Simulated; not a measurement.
# Atomic motion in the optical modes of TiClO

TiClO in the orthorhombic space group Pmmn, with a = 3.208 Å, b = 3.979 Å and c = 7.951 Å. The arrows show how the atoms move in three of the vibrations at the zone centre; half a period later all arrows turn round. Modes computed with PBEsol by linear response, at the computed lattice constants.

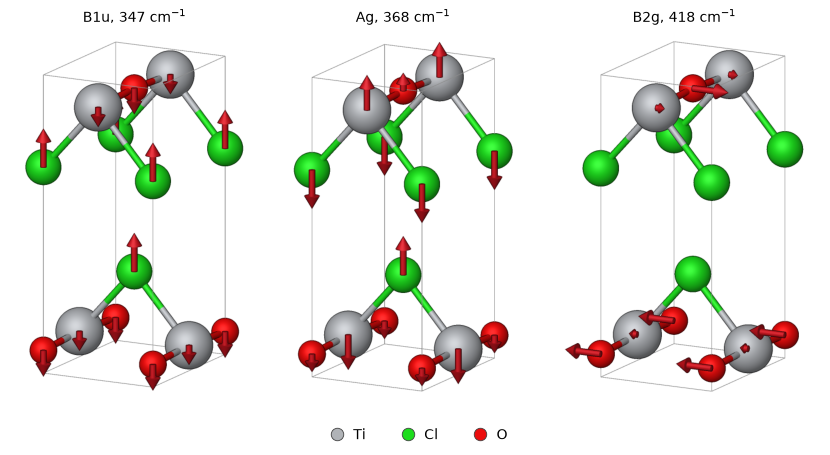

- The B1u mode at 347 cm⁻¹: Cl has 64 % of the kinetic energy.
- The Ag mode at 368 cm⁻¹: Ti has 50 % of the kinetic energy.
- The B2g mode at 418 cm⁻¹: O has 85 % of the kinetic energy.

Its layers are held together partly by dispersion forces, which PBEsol leaves out, so spacings and soft modes between them are uncertain.

The run (DFPT phonons, PBEsol, TiClO, 6 atoms, k-mesh 14×12×6, cutoff 420 eV) took 8.9 s on 1 × NVIDIA GB200 (shared by up to 2 runs) with 16 threads of Arm Neoverse V2, shared host.
